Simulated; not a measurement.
# ScF3 (Pm-3m): H_i (bond centre, by F), q = +1, part 2 of 2

One charge state (+1) of a hydrogen interstitial in ScF3 (Pm-3m), run in a cell of 48 host atoms with 1 H put in.

Plane-wave PAW DFT, r2SCAN; relaxation and single points of a defect supercell at fixed charge in a uniform background.

So far: The starting structure; Relaxation, r2SCAN.

**2. Relaxation, r2SCAN (continued)**

Level of this step: plane-wave PAW DFT, r2SCAN; relaxation of all atoms of a defect supercell at fixed charge in a uniform background.

Step by step:

```
step  energy less that of the first step (eV)  largest force component (eV/Å)
   1                                   0.0000                         32.1407
   2                                  -7.1439                         14.2636
   3                                 -10.4401                          4.6930
   4                                 -11.6876                          1.1369
   5                                 -11.9810                          1.2413
   6                                 -12.3662                          1.5855
   7                                 -12.8663                          1.7842
   8                                 -13.3888                          1.4656
   9                                 -13.9319                          1.8375
  10                                 -14.2330                          1.1054
  11                                 -14.4038                          0.4495
  12                                 -14.5019                          0.1710
  13                                 -14.5379                          0.3239
  14                                 -14.5489                          0.3475
  15                                 -14.5759                          0.0752
  16                                 -14.5716                          0.2154
  17                                 -14.5780                          0.0376
  18                                 -14.5783                          0.0296
  19                                 -14.5784                          0.0057
  20                                 -14.5784                          0.0057
```

Relaxation step 16 was tried and not accepted.

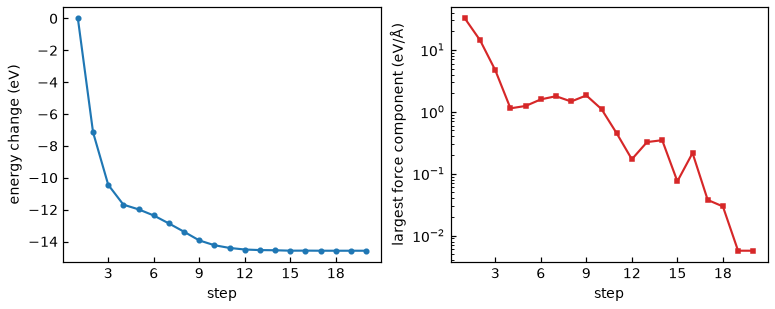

Energy and largest force along the relaxation.

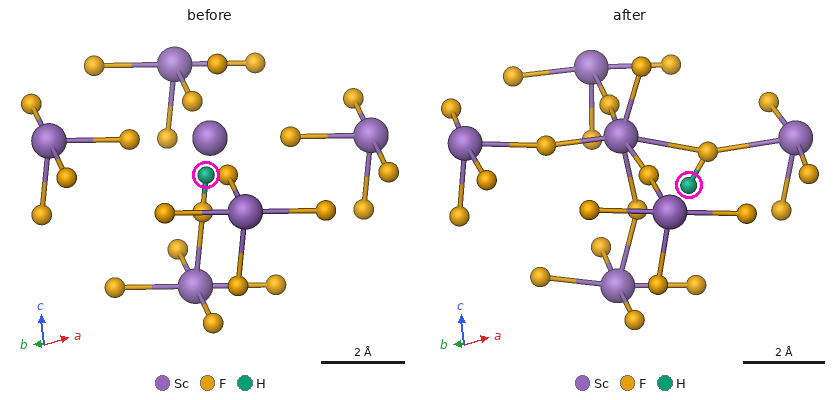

Before and after: the atoms that start within 5 Å of the centre. H49, which moves most, is ringed if it is among them. Bonds to atoms that aren't drawn are left out.

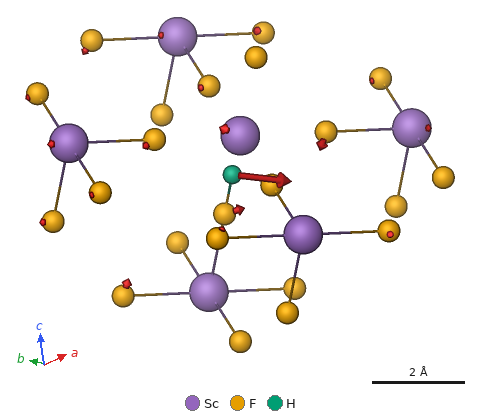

Displacements in the relaxation from the typed sites near the centre, scaled, the mean shift taken out; the longest in the cell stands for 1.60 Å. Bonds to atoms that aren't drawn are left out.

The atoms that moved most (Å, from the sites as typed, ahead of the random displacement, the mean shift of all atoms taken out):

```
atom      dx      dy      dz  length
 H49  -1.118   0.423   1.057   1.596
 F46   0.027  -0.304   0.176   0.352
 F14  -0.229   0.209   0.136   0.339
Sc28   0.194  -0.011  -0.235   0.305
 F20  -0.008   0.255  -0.115   0.280
 F42   0.171  -0.158  -0.113   0.259
 F44   0.039  -0.204   0.006   0.207
Sc26   0.137  -0.083  -0.118   0.199
```

The largest force component ends at 0.0057 eV/Å, within the tolerance of 0.01 eV/Å. The energy fell by 14.58 eV, counted from the randomly displaced start.

Neighbours of H49 at the end:

```
atom  distance (Å)
 F46         1.007
 F14         1.403
Sc28         2.317
 F16         2.539
 F23         2.814
 F36         2.825
Sc25         2.901
 F34         2.903
```

Among the atoms that came to bonding distance: F46–H49 1.01 Å (from 2.26).

**3. Levels and charges at this geometry**

This run also reports how far each state near the gap is spread.

The input, qp1.point/input.yaml:

```yaml
crystal:
  checkpoint: "../qp1.relax_smeared.run"
  host: checkpoint
total_charge: 1
basis:
  ecutwfc: 500
  xc_grid: 2
hamiltonian:
  xc: r2scan
kpoints:
  mp_grid: { grid: [1, 1, 1] }
scf:
  occupations: { method: fermi_dirac, width: 0.01 }
  max_iter: 100
output:
  forces: true
  eigenvalues: true
  charged_corrections:
    epsilon: 2.25
    static_epsilon: 8.33
    defect_position: [0.499517, 0.250483, 0.500241]
  eigenstates: { localisation: true }
  populations: true
  band_densities: [{ bands: [v1, v1] }, { bands: [c1, c1] }]
  write_density: true
  write_potential: true
  volumetric_format: npy
checkpoint:
  read: "../qp1.relax_smeared.run"
  write: "../qp1.point.run"
  compress: false
  write_wavefunctions: false
  write_every: 100000
```

On the command line:

```console
$ dft run input.yaml --threads 4 --pin off --max-ram 7536MiB --backend cpu --events-out ev --progress --plain --runs-dir out
```

Numbers of over 12 decimals in the logs are rounded to 6 here.

Log:

```text
[...]
crystal.checkpoint: the structure is that of <dir>, a `relax` run, at its step 20: its result, under r2scan at a charge of 1 e; 49 atoms read, 0 with a starting moment; crystal.structure_sha256 for this input is
[...]
Crystal: 49 atoms, lattice volume = 785.631 Å³
Basis set: ecut = 500 eV, 19889 PW (Γ), exchange–correlation on 144×144×180 points (8 copies of the dense FFT grid, shifted against one another)
Bands: 241, of which v1, the nominal top of the filled ones, is band 192 counted from 1 (191 counted from 0)
Symmetry: 1 space group operations
[...]
k-points: 1
[...]
SCF iter   1: F=—  HF=-54956.704371 eV  |F-HF|=—  |Δ(HF+E_count)|=         —  Δρ=1.36e-6  dr2=2.26e-8  dr2_τ=9.96e-10  ethr=1.86e-11  ⟨swp⟩=3.0  Hψ=599  notcnv=0
[...]
SCF iter   2: F=-54956.704371 eV  HF=-54956.704371 eV  |F-HF|=4.47e-9  |Δ(HF+E_count)|=   6.39e-9  Δρ=8.63e-7  dr2=1.10e-8  dr2_τ=3.97e-10  ethr=5.88e-12  ⟨swp⟩=7.0  Hψ=1110  notcnv=0
SCF 1 converged in 2 iterations: F = -54956.704371 eV  dr2 = 1.10e-8
[...]
SCF converged after 2 iterations
Free energy (F): -54956.704371 eV
[...]
Internal energy: -54956.704371 eV  (E = F + TS)
E sigma→0 (E₀):  -54956.704371 eV
Fermi energy:    2.578759 eV
[...]
--- Forces (eV/Å), atoms counted from 1 ---
  atom   1  Sc     0.00021110     0.00184242     0.00026882
  atom   2  Sc     0.00219126     0.00096808     0.00003020
  [... 2 atoms left out ...]
  atom   5  Sc     0.00095544     0.00569641    -0.00309312
  [... 8 atoms left out ...]
  atom  14  F     -0.00092667     0.00043128     0.00073244
  [... 5 atoms left out ...]
  atom  20  F      0.00201368    -0.00247325    -0.00076106
  [... 7 atoms left out ...]
  atom  28  Sc    -0.00302391    -0.00263617     0.00377785
  [... 5 atoms left out ...]
  atom  34  F      0.00457570     0.00238738     0.00319883
  [... 1 atom left out ...]
  atom  36  F     -0.00296550    -0.00131480    -0.00215728
  atom  37  F     -0.00006050     0.00240687    -0.00160800
  [... 5 atoms left out ...]
  atom  43  F      0.00258869    -0.00110211    -0.00141533
  [... 2 atoms left out ...]
  atom  46  F     -0.00199497     0.00356503     0.00047708
  [... 2 atoms left out ...]
  atom  49  H      0.00206808    -0.00071348    -0.00138651
  max |Σ_I F_I| component: 8.95e-4 eV/Å
--- Charged-cell corrections in eV (Makov–Payne, q = +1.000 e, ε = 2.250 of the electrons, 8.330 with the ions) ---
[...]
E_corr1          = +0.978356  (monopole, q²α_M/2εL)
  F Makov-Payne    = n/a  (the rows are of the electrons' constant alone; dft place-levels tells what screens the charge)
[...]
--- Band table (eV) ---
[...]
--- Löwdin populations: 49 sites ---
  site symbol       q [e]
     0     Sc      9.4312
     1     Sc      9.4362
  [... 2 atoms left out ...]
     4     Sc      9.4362
  [... 8 atoms left out ...]
    13      F      7.4994
  [... 5 atoms left out ...]
    19      F      7.4889
  [... 7 atoms left out ...]
    27     Sc      9.4382
  [... 5 atoms left out ...]
    33      F      7.4934
  [... 1 atom left out ...]
    35      F      7.4939
    36      F      7.4676
  [... 5 atoms left out ...]
    42      F      7.4496
  [... 2 atoms left out ...]
    45      F      7.4057
  [... 2 atoms left out ...]
    48      H      0.5159
  spilling = 0.002179 (of n_electrons = 384.000000)
--- Band densities, each state counted as filled ---
  window                                       electrons  max residual (eV)  cut levels
  bands: [v1, v1]                               2.000000             2.0e-9           0
  bands: [c1, c1]                               2.000000             1.1e-5           0
```

It took 6.6 s on 4 threads of Intel Xeon Platinum 8259CL at 2.50GHz (Skylake/Cascade Lake), shared host; peak memory 1.3 GiB.

States next to the filling edge at the first k-point, on the run's own zero (eigenstates.tsv). The participation number counts the atoms that a state is spread over, of 49; bands count from 0.

```
spin  band  energy (eV)  occupation  participation  largest share on  share
both   186       -0.986        2.00           18.1               F24   0.11
both   187       -0.966        2.00           12.5               F22   0.15
both   188       -0.950        2.00           10.4                F7   0.22
both   189       -0.920        2.00           15.0               F18   0.11
both   190       -0.896        2.00            9.5               F40   0.19
both   191       -0.891        2.00           11.7               F17   0.14
both   192        6.044        0.00            6.9              Sc28   0.31
both   193        6.086        0.00            9.9              Sc28   0.24
both   194        6.167        0.00           12.6              Sc28   0.20
both   195        6.207        0.00            8.4              Sc25   0.20
both   196        6.336        0.00            4.6              Sc28   0.43
```

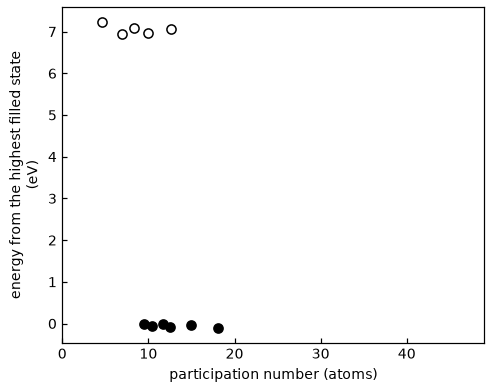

States next to the filling edge at the first k-point: energy against spread. Filled marks are occupied, open marks empty.

Under r2SCAN at the zone centre alone, the highest filled state is spread over 12 of 49 atoms, and the lowest empty one, 6.94 eV above it, is spread over 7 of 49 atoms.

Löwdin populations of the atoms near the centre, and their excess over far atoms of the same element, which can also hold differences between inequivalent host sites (the log counts sites from 0):

```
atom  distance from the centre (Å)  electrons  excess
 F14                          0.97      7.499   0.012
Sc28                          1.16      9.438   0.005
 H49                          1.59      0.516       -
 F46                          2.08      7.406  -0.082
 F34                          2.22      7.493   0.006
 F36                          2.23      7.494   0.007
 F43                          2.37      7.450  -0.038
 Sc5                          3.02      9.436   0.003
```

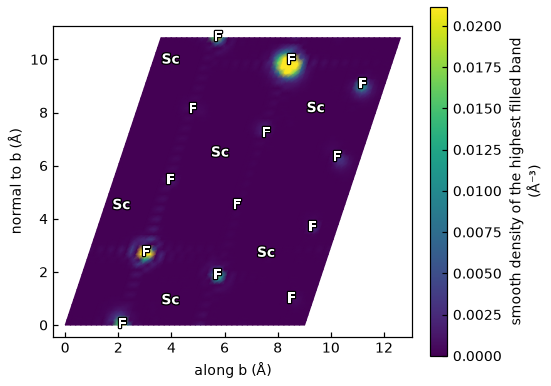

Smooth density of the highest filled band in the bc plane at fractional x = 0.500, through the centre, with atoms of Sc and F within 0.45 Å of it.

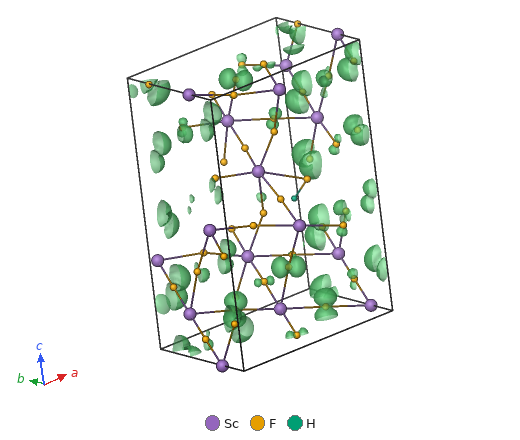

Surface of smooth density of the highest filled band = 0.025 Å⁻³, which holds about 70 % of the integral of its size. Bonds to atoms that aren't drawn are left out.

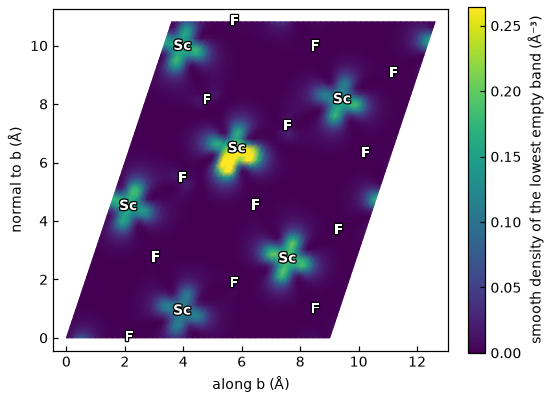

Smooth density of the lowest empty band in the bc plane at fractional x = 0.500, through the centre, with atoms of Sc and F within 0.45 Å of it.

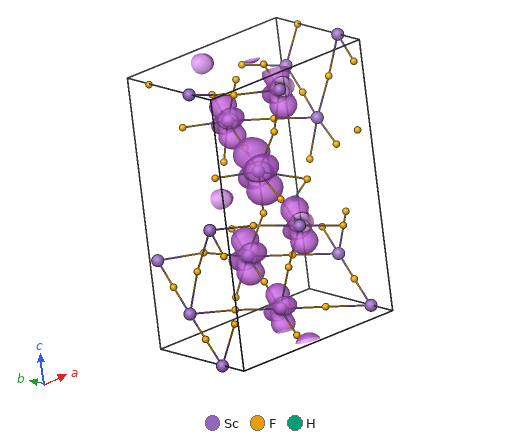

Surface of smooth density of the lowest empty band = 0.024 Å⁻³, which holds about 70 % of the integral of its size. Bonds to atoms that aren't drawn are left out.

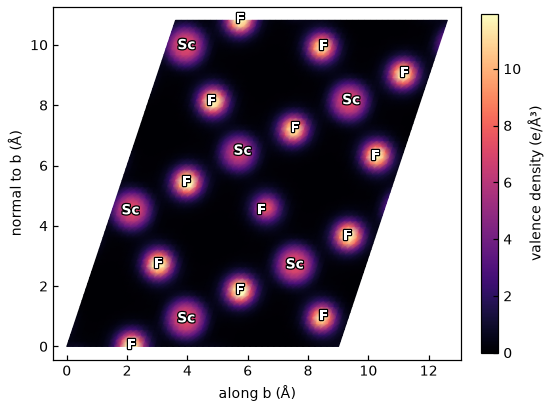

Valence density in the bc plane at fractional x = 0.500, through the centre, with atoms of Sc and F within 0.45 Å of it. It is the smooth field of the valence electrons, not physical close to the nuclei.

From the caveats of place-levels on the r2SCAN run of this state at the zone centre alone, each cut to its opening words:

- charge +1: it parts from the run at its places by a charge that spreads by about 3.5 Å along one vector (1.4 Å or more is wide), by its potential at epsilon 2.25, taken [...]
- charge +1: its only k-point is the zone centre, where a defect's energies can be off by tenths of an eV or more
- charge +1: its alignment with the host at atomic sites is doubtful: the mean over the far sites moves by -0.0778 eV from their farther parts to their nearer, more than [...]
- charge +1: its displacements don't fall off away from the defect: farther atoms stand 0.057 Å off the host's places

**4. Outcome**

| Quantity | Value |
| --- | --- |
| charge | +1 |
| total moment | none, the run has no spin polarisation |
| energy gained in the first finished relaxation of this state as set up | 14.58 eV, from the start as set up |
| largest displacement from the places given at the start | 1.60 Å |
| neighbours of H49 | F 1.01, F 1.40, Sc 2.32, F 2.54, F 2.81, F 2.82 Å |
| highest filled state at the first k-point | spread over 12 of 49 atoms |
| lowest empty state at the first k-point | 6.94 eV above it, spread over 7 of 49 atoms |

What this shows: At charge +1 the cell relaxes by 14.58 eV from its start (a figure that depends in part on that start) in its first finished relaxation; after the last one (r2SCAN) atoms stand up to 1.60 Å from the places given at the start; at the first k-point the highest filled state is spread over 12 of 49 atoms and the lowest empty one lies 6.94 eV above it. place-levels (r2SCAN) holds charge +1 at 0 μB. The energy fell by 14.578 eV from the randomly displaced start; against the sites as typed, H49 ends farthest off, by 1.60 Å, once the mean shift is taken out. H49 ends 1.59 Å from where it was put, so the defect's name tells the start alone. Against a neutral run at the same places, place-levels reads the difference in charge as wide (3.45 Å where it is widest against the cell, wide from 1.40 Å); the carrier so read can be that of either run. Limits: sampling at the zone centre alone can move energies of charged and open-shell states by tenths of an eV or more in cells of this size; r2SCAN makes the gap too small and tends to spread out bound carriers.

[Logs are printed without paths, hosts, clocks, repeated set-up lines and the standing remarks that a program may print on its own settings, such as how far it seeks lower states.]

[Hosts, paths, dates, database ids (printed as entryN), source tags and the programs' standing remarks are cut or masked in the printed files.]

[A defect's name tells the site on which it was built; relaxed atoms can leave that site.]

[For some hosts the program warned that the k-mesh of the response run may be too coarse for force constants and the static dielectric constant; such warnings are not shown here.]
